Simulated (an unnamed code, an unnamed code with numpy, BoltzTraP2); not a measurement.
## CdTe: hole mobility, acoustic against temperature, fitted and tested on a withheld row

System: CdTe, 2 Cd and 2 Te in the cell, space group Cmc2_1. Cell as run: a = 4.524, b = 4.524, c = 7.428 Å, angles 90.0, 90.0, 120.0°, 4 atoms. From the study “What limits the mobility in CdTe”.

Method: DFT LDA, scalar-relativistic, plane waves, PAW (unnamed code). Settings shared by all rows: cutoff 420 eV. The relaxation-time mobilities include in-scattering, computed again from the inputs after a first pass without it. The continuum model cannot tell whether a carrier traps itself on a few atoms, as holes do in many halides and oxides. Two models stand side by side: the polaron model dresses the carrier and counts polar modes alone, while the relaxation-time model keeps the bare mass and adds acoustic and impurity scattering, so their mobilities need not agree. Hellwarth's formula also reads low where kT is well under the phonon energy, by about 3kT/2ħω. These are closed-form models on parabolic, isotropic bands, good for trends.

Models at n = N_ionised = 1e16 cm^-3; no intervalley or optical deformation scattering.

Computed values, one withheld:

| temperature (K) | hole mobility, acoustic (cm²/Vs) |
| --- | --- |
| 100 | 3390 |
| 150 | 1840 |
| 200 | 1200 |
| 300 | 652 |
| 400 | 423 |
| 500 | ? |
| 700 | 183 |

Choose a law, fit it, and give the withheld hole mobility, acoustic (temperature = 500 K).

**Law.** Phonon-limited mobilities often follow a power of the temperature over a limited range, a straight line of ln μ against ln T. Only rows from 200 K up are used. In symbols, ln μ = c0 + c1 ln T, with hole mobility, acoustic in cm²/Vs.

**Fit.** Least squares on 4 rows: the means are 5.88617 for ln T and 6.20675 for ln μ; the sums about the means are Sxx = 0.832076 and Sxy = -1.24901. So c1 = Sxy/Sxx = -1.5011 and c0 = 6.20675 − c1 × 5.88617 = 15.042.

| temperature (K) | ln T | ln μ | computed | fit | computed − fit |
| --- | --- | --- | --- | --- | --- |
| 200 | 5.2983 | 7.0901 | 1200 | 1198.4 | 1.6 |
| 300 | 5.7038 | 6.4800 | 652 | 652.0 | 0.0 |
| 400 | 5.9915 | 6.0474 | 423 | 423.3 | -0.3 |
| 700 | 6.5511 | 5.2095 | 183 | 182.8 | 0.2 |

The exponent is c1 = -1.5, so μ goes as T^-1.5 over this range. This recovers the T^(−3/2) law that the deformation-potential formula has built in.

**Prediction.** At temperature = 500 K, ln T = 6.2146, the fit gives ln μ = 5.7133, so the law predicts 302.9 cm²/Vs. The computed value is 303 cm²/Vs, within one unit of its last digit of the prediction. The row lies between fitted rows, so this is an interpolation.

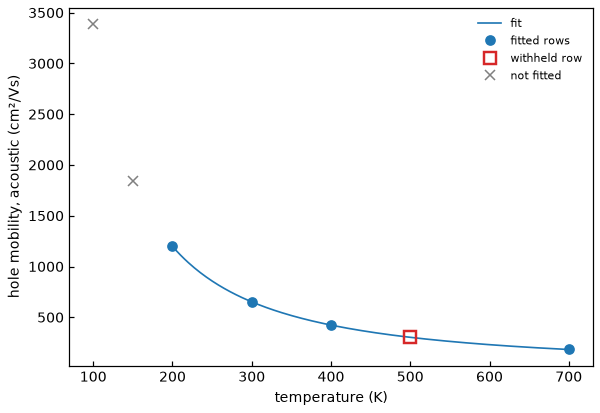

The rows, the fitted law and the withheld row.

Measured cost of this study's runs, whether or not they are used above (CdTe, 4 atoms), all on 2 threads of Intel Xeon Platinum 8488C (Sapphire Rapids), shared host:

| program | run | level | k-mesh | cutoff | dense mesh | runs | wall time |
| --- | --- | --- | --- | --- | --- | --- | --- |
| unnamed code | SCF | LDA | 4×4×4 | 420 eV | – | 1 | 3.5 s |
| unnamed code | cell relaxation | LDA | 10×10×6 | 420 eV | – | 1 | 2.1 min |
| unnamed code | cell relaxation | LDA | 9×9×4 | 420 eV | – | 2 | 26 to 28 s each |
| unnamed code | SCF, dense-mesh levels and bands, from a saved state | LDA | 9×9×4 | 420 eV | 18×18×8 | 1 | 80 s |
| unnamed code | SCF and states at listed k-points, from a saved state | LDA | 9×9×4 | 420 eV | – | 1 | 25 s |
| BoltzTraP2 | BoltzTraP2 interpolation and integration | LDA | – | – | 18×18×8 | 1 | 4.6 s |
| unnamed code | relaxation of atoms and states at listed k-points | LDA | 6×6×4 | 420 eV | – | 8 | 11 to 29 s each |
| unnamed code | SCF | LDA, spin-orbit | 6×6×4 | 420 eV | – | 1 | 32 s |
| unnamed code | relaxation of atoms | LDA | 6×6×4 | 420 eV | – | 1 | 14 s |
| unnamed code | DFPT phonons | LDA | 9×9×4 | 420 eV | – | 1 | 6.6 min |

[Hosts, paths, dates, database ids (printed as entryN), source tags and the programs' standing remarks are cut or masked in the printed files.]
